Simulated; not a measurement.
## Geometry relaxation of WAu₂S₂ (part 1 of 4)

- system: WAu₂S₂ (interface cell, 30 atoms in the cell)
- method: DFT PBE+D3(BJ), scalar-relativistic, plane waves, PAW, no spin polarisation

The structure derives from an entry of the Crystallography Open Database. It belongs to a series of runs on one base structure; here: film shifted by (0.5, 0.5) in the plane. Figures and captions count atoms from 1; the log counts them from 0 in places.

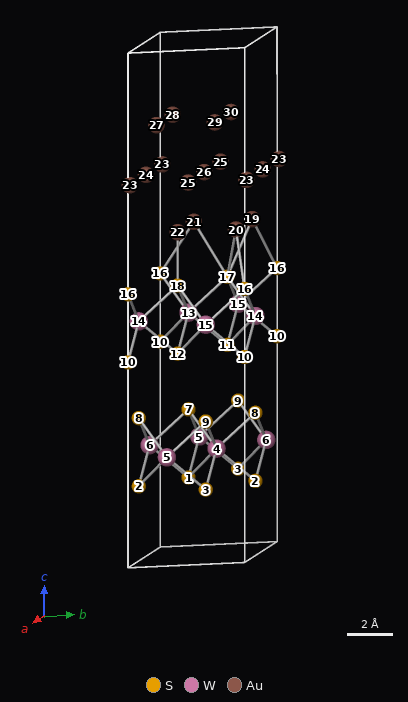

*The structure as given in the input (ball-and-stick view of the cell of the calculation, with the vacuum cut short, seen slightly off an axis; atoms are numbered from 1 in the order of the input). An atom can appear more than once, as a periodic image.*

Results in brief:

```csv
quantity,value
outcome,converged
electrons treated,384
free energy,−230951.3654 eV
"work function, top face",5.44 eV
"work function, bottom face",4.96 eV
Fermi energy,7.799 eV
gap on the k-point mesh,none (metallic)
final volume,822.49 Å³
work function (upper face),5.44 eV
largest force (length of the vector) at the end,0.013 eV/Å
hardware,"8 threads of Arm Neoverse V2, 24 GiB of memory available, shared host"
wall time,22 min (CPU time 2.9 h)
peak memory,9.9 GiB
```

Notes:

The program warns: the exchange-correlation potential is rough where the density is thin. Spin–orbit coupling is left out, which matters for Au and W.

Input:
```yaml
crystal:
  lattice:
    - [5.4684362445, 0.0, 0.0]
    - [-2.7342181222, 4.7358047067, 0.0]
    - [0.0, 0.0, 31.7593983137]
  atoms:
    - { symbol: S, position: [0.3333333333, 0.3333333333, 0.2361505695] }
    - { symbol: S, position: [0.6666666667, 0.0, 0.2361505695] }
    - { symbol: S, position: [0.0, 0.6666666667, 0.2361505695] }
    - { symbol: W, position: [0.6666666667, 0.6666666667, 0.2856867646] }
    - { symbol: W, position: [0.0, 0.3333333333, 0.2856867646] }
    - { symbol: W, position: [0.3333333333, 0.0, 0.2856867646] }
    - { symbol: S, position: [0.3333333333, 0.3333333333, 0.3351847702] }
    - { symbol: S, position: [0.6666666667, 0.0, 0.3351847702] }
    - { symbol: S, position: [0.0, 0.6666666667, 0.3351847702] }
    - { symbol: S, position: [0.0, 0.0, 0.426308644] }
    - { symbol: S, position: [0.3333333333, 0.6666666667, 0.426308644] }
    - { symbol: S, position: [0.6666666667, 0.3333333333, 0.426308644] }
    - { symbol: W, position: [0.3333333333, 0.3333333333, 0.4758448391] }
    - { symbol: W, position: [0.6666666667, 0.0, 0.4758448391] }
    - { symbol: W, position: [0.0, 0.6666666667, 0.4758448391] }
    - { symbol: S, position: [0.0, 0.0, 0.5253428446] }
    - { symbol: S, position: [0.3333333333, 0.6666666667, 0.5253428446] }
    - { symbol: S, position: [0.6666666667, 0.3333333333, 0.5253428446] }
    - { symbol: Au, position: [0.1666666667, 0.8333333333, 0.6028002315] }
    - { symbol: Au, position: [0.6666666667, 0.8333333333, 0.6028002315] }
    - { symbol: Au, position: [0.1666666667, 0.3333333333, 0.6028002315] }
    - { symbol: Au, position: [0.6666666667, 0.3333333333, 0.6028002315] }
    - { symbol: Au, position: [0.9877242668, 0.0122757332, 0.683324831] }
    - { symbol: Au, position: [0.4877242668, 0.0122757332, 0.683324831] }
    - { symbol: Au, position: [0.9877242668, 0.5122757332, 0.683324831] }
    - { symbol: Au, position: [0.4877242668, 0.5122757332, 0.683324831] }
    - { symbol: Au, position: [0.8087818669, 0.1912181331, 0.7638494305] }
    - { symbol: Au, position: [0.3087818669, 0.1912181331, 0.7638494305] }
    - { symbol: Au, position: [0.8087818669, 0.6912181331, 0.7638494305] }
    - { symbol: Au, position: [0.3087818669, 0.6912181331, 0.7638494305] }
basis:
  ecutwfc: 420
kpoints:
  mp_grid: { grid: [9, 9, 1] }
hamiltonian:
  xc: pbe
  dispersion: d3bj
scf:
  occupations: { method: gaussian, width: 0.1 }
output:
  forces: true
  eigenvalues: true
  populations: true
  write_density: true
  write_potential: true
  elf: true
  volumetric_format: npy
relax:
  adjacent_minimum: "off"
  f_tol: 0.03
  max_steps: 70
efield:
  axis: 3
  dipole_correction: true
  ramp_width: 0.04
```

Launch command:
```bash
dft run input.yaml --threads 8 --pin off --max-ram 20480MiB --backend cpu --events-out ev --progress --plain --runs-dir out
```

Output:
```
Engine: dft, aarch64-unknown-linux-gnu
Pseudopotentials: kind: paw
Pseudopotential: S, paw, valence charge 6, recommended cutoff 420 eV (normal), S.paw
Pseudopotential: W, paw, valence charge 14, recommended cutoff 420 eV (normal), W.paw
Pseudopotential: Au, paw, valence charge 19, recommended cutoff 420 eV (normal), Au.paw
Functional definition: PBE
  parameter kappa = 0.804
  parameter beta = 0.06672455060314922
  exchange = pbe_x(kappa = kappa, mu = beta*pi^2/3)
  correlation = pbe_c(beta = beta)
Crystal: 30 atoms, lattice volume = 822.487 Å³
Basis set: ecut = 420 eV, 15965 PW (Γ), exchange–correlation on 80×80×432 points (8 copies of the dense FFT grid, shifted against one another)
Bands: 231, of which v1, the nominal top of the filled ones, is band 192 counted from 1 (191 counted from 0)
Symmetry: 1 space group operations
Space group: P1 (ITA 1), of the structure as read, at distance tolerance 9.4e-5 Å
k-points: 41 of 81 (time reversal used)
Non-local potential: S, projectors of the file, l = 0: 2, l = 1: 2, l = 2: 2
Non-local potential: W, projectors of the file, l = 0: 3, l = 1: 2, l = 2: 2, l = 3: 1
Non-local potential: Au, projectors of the file, l = 0: 3, l = 1: 2, l = 2: 2, l = 3: 1
PAW form: soft (Blöchl's): semilocal exchange-correlation on the pseudo side does not see the compensation charge
PAW one-centre angular grid: S, 110 points (default); XC on 64 Gauss nodes
PAW one-centre angular grid: W, 590 points (default); XC on 64 Gauss nodes
PAW one-centre angular grid: Au, 590 points (default); XC on 64 Gauss nodes
Initial density: superposition of atomic densities (neutral atoms: chi_scale 0, normalization atom), corrected by the library's trained network
Initial wavefunctions: pseudopotential atomic-orbital guess
Functional: x = pbe(κ = 0.804, μ = 0.2195149727645171), c = pbe(β = 0.06672455060314922)
SCF iter   1: F=—  HF=-230950.790447 eV  |F-HF|=—  |Δ(HF+E_count)|=         —  Δρ=4.24e-3  dr2=9.28e-1  ethr=1.77e-3  p=-0.014 e·Å  D=-3.01e-3 V/Å  ΔV_dip=0.10 eV  dr2_dipole=4.13e-2  V_vac-E_F(+/−)=4.80/4.70 eV  ⟨swp⟩=7.3  Hψ=41903  notcnv=0  defer=192
efield: sawtooth ramp at fractional position 0.9800 (placed from the atoms, in the widest stretch of the axis that holds none; the zero of the levels goes with the place), width 0.0400; the density the first Hamiltonian is built on has a dipole p = -0.014 e·Å; the dipole correction subtracts the counter field D = -3.01e-3 V/Å, which shifts the + side's vacuum level by +0.10 eV against the − side's; the planar-averaged density in the ramp window peaks in size at 6.8e-5 e/Å³
preconditioner: auto → LDOS  [metal: Δε(μ)=0.043 eV  Ē_g=8.121 eV  σ=0.100 eV  W_gap=0.24  n_scr=192 (ndim 8)  ℏωp=20.1 eV  f_vac=0.375  D(μ)=3.44/eV (n_scr^D=8)  β→1.0]
SCF iter   2: F=—  HF=-230951.638266 eV  |F-HF|=—  |Δ(HF+E_count)|=   8.48e-1  Δρ=1.08e-2  dr2=3.30e1  ethr=2.42e-4  p=0.158 e·Å  D=3.47e-2 V/Å  ΔV_dip=-1.10 eV  dr2_dipole=2.69e1  V_vac-E_F(+/−)=5.38/6.48 eV  ⟨swp⟩=2.9  Hψ=16639  notcnv=0  defer=1257  recentre
SCF iter   3: F=—  HF=-230950.785520 eV  |F-HF|=—  |Δ(HF+E_count)|=   8.53e-1  Δρ=3.36e-3  dr2=6.32e-1  ethr=2.42e-4  p=-0.028 e·Å  D=-6.24e-3 V/Å  ΔV_dip=0.20 eV  dr2_dipole=3.54e-2  V_vac-E_F(+/−)=4.92/4.72 eV  ⟨swp⟩=2.8  Hψ=16053  notcnv=0  defer=413
SCF iter   4: F=—  HF=-230950.780226 eV  |F-HF|=—  |Δ(HF+E_count)|=   5.29e-3  Δρ=2.65e-3  dr2=4.03e-1  ethr=1.65e-4  p=-0.046 e·Å  D=-1.02e-2 V/Å  ΔV_dip=0.32 eV  dr2_dipole=1.27e-2  V_vac-E_F(+/−)=5.02/4.70 eV  ⟨swp⟩=1.1  Hψ=10853  notcnv=0  defer=356
SCF iter   5: F=—  HF=-230950.777625 eV  |F-HF|=—  |Δ(HF+E_count)|=   2.60e-3  Δρ=8.69e-4  dr2=2.65e-2  ethr=1.05e-4  p=-0.066 e·Å  D=-1.45e-2 V/Å  ΔV_dip=0.46 eV  dr2_dipole=1.66e-3  V_vac-E_F(+/−)=5.37/4.91 eV  ⟨swp⟩=2.0  Hψ=11218  notcnv=0  defer=356
SCF iter   6: F=—  HF=-230950.775235 eV  |F-HF|=—  |Δ(HF+E_count)|=   2.39e-3  Δρ=4.62e-4  dr2=1.25e-2  ethr=6.89e-6  p=-0.080 e·Å  D=-1.77e-2 V/Å  ΔV_dip=0.56 eV  dr2_dipole=3.86e-4  V_vac-E_F(+/−)=5.39/4.83 eV  ⟨swp⟩=2.8  Hψ=15759  notcnv=0  defer=382
SCF iter   7: F=—  HF=-230950.775492 eV  |F-HF|=—  |Δ(HF+E_count)|=   2.57e-4  Δρ=2.40e-4  dr2=6.45e-4  ethr=3.24e-6  p=-0.076 e·Å  D=-1.66e-2 V/Å  ΔV_dip=0.53 eV  dr2_dipole=1.76e-5  V_vac-E_F(+/−)=5.40/4.87 eV  ⟨swp⟩=2.0  Hψ=11273  notcnv=0  defer=421
SCF iter   8: F=—  HF=-230950.775540 eV  |F-HF|=—  |Δ(HF+E_count)|=   4.78e-5  Δρ=1.09e-4  dr2=1.71e-4  ethr=1.68e-7  p=-0.076 e·Å  D=-1.67e-2 V/Å  ΔV_dip=0.53 eV  dr2_dipole=2.54e-5  V_vac-E_F(+/−)=5.41/4.88 eV  ⟨swp⟩=2.0  Hψ=13494  notcnv=0  defer=421
SCF iter   9: F=—  HF=-230950.775550 eV  |F-HF|=—  |Δ(HF+E_count)|=   1.01e-5  Δρ=5.35e-5  dr2=4.24e-5  ethr=4.44e-8  p=-0.076 e·Å  D=-1.68e-2 V/Å  ΔV_dip=0.53 eV  dr2_dipole=2.44e-5  V_vac-E_F(+/−)=5.41/4.88 eV  ⟨swp⟩=2.0  Hψ=12184  notcnv=0  defer=420
SCF iter  10: F=-230950.775544 eV  HF=-230950.775556 eV  |F-HF|=1.17e-5  |Δ(HF+E_count)|=   6.25e-6  Δρ=1.88e-5  dr2=1.43e-5  ethr=5.86e-9  p=-0.075 e·Å  D=-1.65e-2 V/Å  ΔV_dip=0.52 eV  dr2_dipole=5.63e-8  V_vac-E_F(+/−)=5.41/4.88 eV  ⟨swp⟩=24.8  Hψ=111732  notcnv=0
SCF 1 converged in 10 iterations: F = -230950.775544 eV  dr2 = 1.43e-5
  Residual-converged pass: ⟨swp⟩=1.0  Hψ=9635  notcnv=0  max |occ|·‖R‖ = 7.0e-9 eV (tolerance 1.0e-8 eV)  dr2=1.43e-5  dr2_onsite=1.03e-7  max |Δocc| = 4.8e-11
  greatest PAW one-centre occupation: 1.000 electrons in one spin orbital (limit 2), on the Au atom at site 29 (counted from 0), in its partial waves of l = 0
relax step   1: F+E_penalty+E_count = -230950.77554437 eV  Δ(F+E_penalty+E_count) = +0.000e0 eV  max|allowed force component| = 8.191e-1 eV/Å  Δτ_max = 0.0000 Å  (10 SCF iters, dr2 threshold 2.25e-5 eV, accepted)
Initial density: handed on by an earlier stage of this run
Initial wavefunctions: those handed on with the density
iter 1 solved again at ethr=2.15e-4 eV; its pass at ethr=3.10e-3 eV (dr2=8.24e-1 eV) is discarded
SCF iter   1: F=—  HF=-230951.310586 eV  |F-HF|=—  |Δ(HF+E_count)|=         —  Δρ=9.77e-3  dr2=8.19e-1  ethr=2.15e-4  p=-0.075 e·Å  D=-1.65e-2 V/Å  ΔV_dip=0.52 eV  dr2_dipole=1.03e-1  V_vac-E_F(+/−)=5.47/4.94 eV  ⟨swp⟩=1.9  Hψ=37607  notcnv=0  defer=996
efield: sawtooth ramp at fractional position 0.9800 (handed on by an earlier solve), width 0.0400; the density the first Hamiltonian is built on has a dipole p = -0.075 e·Å; the dipole correction subtracts the counter field D = -1.65e-2 V/Å, which shifts the + side's vacuum level by +0.52 eV against the − side's; the planar-averaged density in the ramp window peaks in size at 1.6e-5 e/Å³
preconditioner: auto → LDOS  [insulator: Δε(μ)=0.246 eV  Ē_g=8.132 eV  σ=0.100 eV  W_gap=0.62  n_scr=192 (ndim 8)  ℏωp=20.1 eV  f_vac=0.368  D(μ)=4.01/eV (n_scr^D=8)  ε∞_Penn≈7.1  β→1.0]
SCF iter   2: F=—  HF=-230951.440807 eV  |F-HF|=—  |Δ(HF+E_count)|=   1.30e-1  Δρ=7.02e-3  dr2=1.54e0  ethr=2.13e-4  p=0.010 e·Å  D=2.23e-3 V/Å  ΔV_dip=-0.07 eV  dr2_dipole=3.34e-1  V_vac-E_F(+/−)=5.17/5.24 eV  ⟨swp⟩=2.4  Hψ=16341  notcnv=0  defer=1010
SCF iter   3: F=—  HF=-230951.193422 eV  |F-HF|=—  |Δ(HF+E_count)|=   2.47e-1  Δρ=2.76e-3  dr2=3.20e-1  ethr=2.13e-4  p=-0.060 e·Å  D=-1.32e-2 V/Å  ΔV_dip=0.42 eV  dr2_dipole=3.56e-3  V_vac-E_F(+/−)=5.41/4.99 eV  ⟨swp⟩=2.1  Hψ=16864  notcnv=0  defer=1180
SCF iter   4: F=—  HF=-230951.179557 eV  |F-HF|=—  |Δ(HF+E_count)|=   1.39e-2  Δρ=1.74e-3  dr2=2.47e-1  ethr=8.33e-5  p=-0.114 e·Å  D=-2.51e-2 V/Å  ΔV_dip=0.80 eV  dr2_dipole=2.07e-2  V_vac-E_F(+/−)=5.41/4.62 eV  ⟨swp⟩=3.1  Hψ=14708  notcnv=0  defer=1165
SCF iter   5: F=—  HF=-230951.156721 eV  |F-HF|=—  |Δ(HF+E_count)|=   2.28e-2  Δρ=8.13e-4  dr2=2.10e-2  ethr=6.43e-5  p=-0.054 e·Å  D=-1.19e-2 V/Å  ΔV_dip=0.38 eV  dr2_dipole=8.83e-3  V_vac-E_F(+/−)=5.41/5.03 eV  ⟨swp⟩=2.0  Hψ=14013  notcnv=0  defer=1146
SCF iter   6: F=—  HF=-230951.155438 eV  |F-HF|=—  |Δ(HF+E_count)|=   1.28e-3  Δρ=4.65e-4  dr2=4.69e-3  ethr=5.47e-6  p=-0.069 e·Å  D=-1.52e-2 V/Å  ΔV_dip=0.48 eV  dr2_dipole=7.02e-4  V_vac-E_F(+/−)=5.40/4.92 eV  ⟨swp⟩=3.0  Hψ=14488  notcnv=0  defer=1141
SCF iter   7: F=—  HF=-230951.154961 eV  |F-HF|=—  |Δ(HF+E_count)|=   4.77e-4  Δρ=1.78e-4  dr2=4.64e-4  ethr=1.22e-6  p=-0.070 e·Å  D=-1.54e-2 V/Å  ΔV_dip=0.49 eV  dr2_dipole=2.30e-4  V_vac-E_F(+/−)=5.41/4.92 eV  ⟨swp⟩=2.3  Hψ=12837  notcnv=0  defer=1139
SCF iter   8: F=—  HF=-230951.154960 eV  |F-HF|=—  |Δ(HF+E_count)|=   1.52e-6  Δρ=6.64e-5  dr2=1.08e-4  ethr=1.21e-7  p=-0.071 e·Å  D=-1.56e-2 V/Å  ΔV_dip=0.50 eV  dr2_dipole=5.97e-5  V_vac-E_F(+/−)=5.41/4.91 eV  ⟨swp⟩=2.0  Hψ=12832  notcnv=0  defer=1144
SCF iter   9: F=-230951.154953 eV  HF=-230951.154966 eV  |F-HF|=1.30e-5  |Δ(HF+E_count)|=   6.25e-6  Δρ=2.95e-5  dr2=1.60e-5  ethr=1.09e-8  p=-0.072 e·Å  D=-1.58e-2 V/Å  ΔV_dip=0.50 eV  dr2_dipole=3.25e-6  V_vac-E_F(+/−)=5.41/4.91 eV  ⟨swp⟩=22.4  Hψ=103860  notcnv=0
SCF 2 converged in 9 iterations: F = -230951.154953 eV  dr2 = 1.60e-5
[... from here on the iterations of each SCF are left out, up to the last one ...]
relax step   2: F+E_penalty+E_count = -230951.15495283 eV  Δ(F+E_penalty+E_count) = -3.794e-1 eV  max|allowed force component| = 4.520e-1 eV/Å  Δτ_max = 0.1950 Å  (9 SCF iters, dr2 threshold 4.19e-5 eV, accepted)
[... from here on the SCF iterations and repeated set-up lines of each step are left out, up to the last step ...]
SCF 3 converged in 11 iterations: F = -230951.317712 eV  dr2 = 8.88e-6
relax step   3: F+E_penalty+E_count = -230951.31771159 eV  Δ(F+E_penalty+E_count) = -1.628e-1 eV  max|allowed force component| = 2.569e-1 eV/Å  Δτ_max = 0.1944 Å  (11 SCF iters, dr2 threshold 1.28e-5 eV, accepted)
SCF 4 converged in 9 iterations: F = -230951.351646 eV  dr2 = 4.93e-6
relax step   4: F+E_penalty+E_count = -230951.35164586 eV  Δ(F+E_penalty+E_count) = -3.393e-2 eV  max|allowed force component| = 3.479e-1 eV/Å  Δτ_max = 0.1447 Å  (9 SCF iters, dr2 threshold 2.01e-5 eV, accepted)
SCF 5 converged in 7 iterations: F = -230951.365405 eV  dr2 = 1.29e-5
relax step   5: F+E_penalty+E_count = -230951.36540468 eV  Δ(F+E_penalty+E_count) = -1.376e-2 eV  max|allowed force component| = 1.263e-2 eV/Å  Δτ_max = 0.0448 Å  (7 SCF iters, dr2 threshold 3.91e-5 eV, accepted)
iter 1 solved again at ethr=3.35e-9 eV; its pass at ethr=3.10e-3 eV (dr2=1.29e-5 eV) is discarded
SCF iter   1: F=—  HF=-230951.365511 eV  |F-HF|=—  |Δ(HF+E_count)|=         —  Δρ=3.03e-5  dr2=1.29e-5  ethr=3.35e-9  p=-0.068 e·Å  D=-1.50e-2 V/Å  ΔV_dip=0.48 eV  dr2_dipole=8.81e-7  V_vac-E_F(+/−)=5.44/4.96 eV  ⟨swp⟩=1.0  Hψ=22140  notcnv=0
efield: sawtooth ramp at fractional position 0.9800 (handed on by an earlier solve), width 0.0400; the density the first Hamiltonian is built on has a dipole p = -0.068 e·Å; the dipole correction subtracts the counter field D = -1.50e-2 V/Å, which shifts the + side's vacuum level by +0.48 eV against the − side's; the planar-averaged density in the ramp window peaks in size at 1.6e-5 e/Å³
preconditioner: auto → LDOS  [metal: Δε(μ)=0.043 eV  Ē_g=8.022 eV  σ=0.100 eV  W_gap=0.23  n_scr=192 (ndim 8)  ℏωp=20.1 eV  f_vac=0.352  D(μ)=5.49/eV (n_scr^D=10)  β→1.0]
SCF iter   2: F=—  HF=-230951.365453 eV  |F-HF|=—  |Δ(HF+E_count)|=   5.80e-5  Δρ=9.88e-5  dr2=2.81e-4  ethr=3.35e-9  p=-0.068 e·Å  D=-1.50e-2 V/Å  ΔV_dip=0.48 eV  dr2_dipole=5.45e-7  V_vac-E_F(+/−)=5.44/4.96 eV  ⟨swp⟩=3.0  Hψ=19558  notcnv=0
SCF iter   3: F=—  HF=-230951.365416 eV  |F-HF|=—  |Δ(HF+E_count)|=   3.68e-5  Δρ=1.79e-5  dr2=1.51e-5  ethr=3.35e-9  p=-0.069 e·Å  D=-1.51e-2 V/Å  ΔV_dip=0.48 eV  dr2_dipole=1.33e-6  V_vac-E_F(+/−)=5.44/4.96 eV  ⟨swp⟩=3.0  Hψ=19521  notcnv=0
SCF iter   4: F=—  HF=-230951.365419 eV  |F-HF|=—  |Δ(HF+E_count)|=   2.56e-6  Δρ=2.07e-5  dr2=3.81e-5  ethr=3.35e-9  p=-0.068 e·Å  D=-1.49e-2 V/Å  ΔV_dip=0.47 eV  dr2_dipole=7.41e-6  V_vac-E_F(+/−)=5.44/4.96 eV  ⟨swp⟩=2.4  Hψ=13658  notcnv=0  recentre
SCF iter   5: F=—  HF=-230951.365415 eV  |F-HF|=—  |Δ(HF+E_count)|=   3.71e-6  Δρ=8.05e-6  dr2=4.98e-6  ethr=3.35e-9  p=-0.069 e·Å  D=-1.51e-2 V/Å  ΔV_dip=0.48 eV  dr2_dipole=4.24e-7  V_vac-E_F(+/−)=5.44/4.96 eV  ⟨swp⟩=2.1  Hψ=13600  notcnv=0
SCF iter   6: F=—  HF=-230951.365415 eV  |F-HF|=—  |Δ(HF+E_count)|=   4.83e-7  Δρ=1.93e-6  dr2=2.00e-7  ethr=1.30e-9  p=-0.068 e·Å  D=-1.51e-2 V/Å  ΔV_dip=0.48 eV  dr2_dipole=6.31e-9  V_vac-E_F(+/−)=5.44/4.96 eV  ⟨swp⟩=2.1  Hψ=12097  notcnv=0
SCF iter   7: F=-230951.365415 eV  HF=-230951.365415 eV  |F-HF|=1.86e-8  |Δ(HF+E_count)|=   4.25e-9  Δρ=8.39e-7  dr2=3.78e-8  ethr=2.60e-11  p=-0.068 e·Å  D=-1.51e-2 V/Å  ΔV_dip=0.48 eV  dr2_dipole=3.17e-9  V_vac-E_F(+/−)=5.44/4.96 eV  ⟨swp⟩=14.5  Hψ=72775  notcnv=0
SCF 6 converged in 7 iterations: F = -230951.365415 eV  dr2 = 3.78e-8
relax step   6: F+E_penalty+E_count = -230951.36541468 eV  Δ(F+E_penalty+E_count) = -1.000e-5 eV  max|allowed force component| = 1.242e-2 eV/Å  Δτ_max = 0.0000 Å  (7 SCF iters, accepted)
```

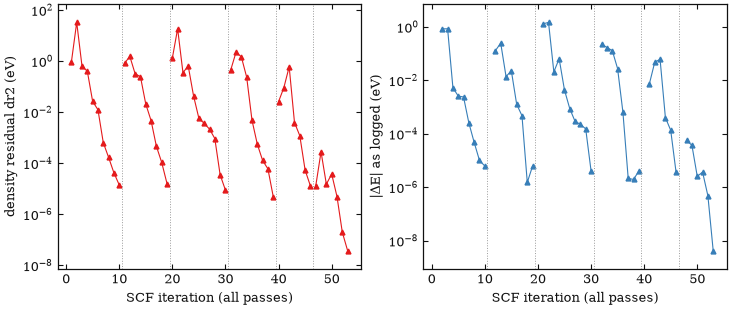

*Convergence of the self-consistent field: density residual dr2 and size of the energy change against the SCF iteration. The dotted lines part the SCF passes of the relaxation: geometry steps, rejected trials and re-solves on a re-selected basis.*

The 6 passes take 7 to 11 iterations each, 53 in all.

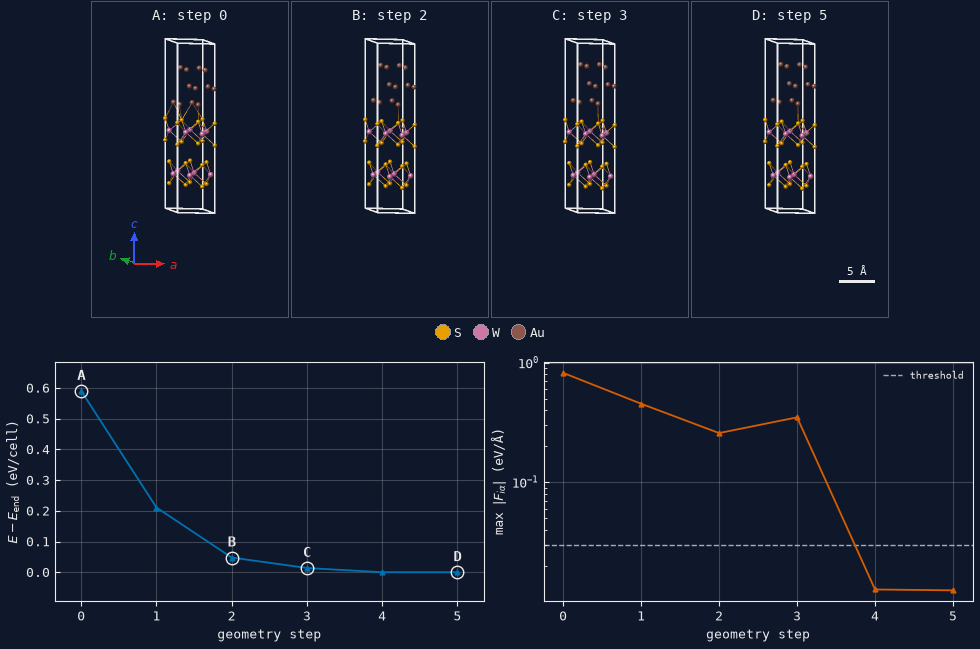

*Frames of the relaxation (ball-and-stick view of the cell of the calculation, with the vacuum cut short, seen slightly off an axis) above the curves, on which the letters mark them (the first geometry is step 0 here and step 1 in the log).*
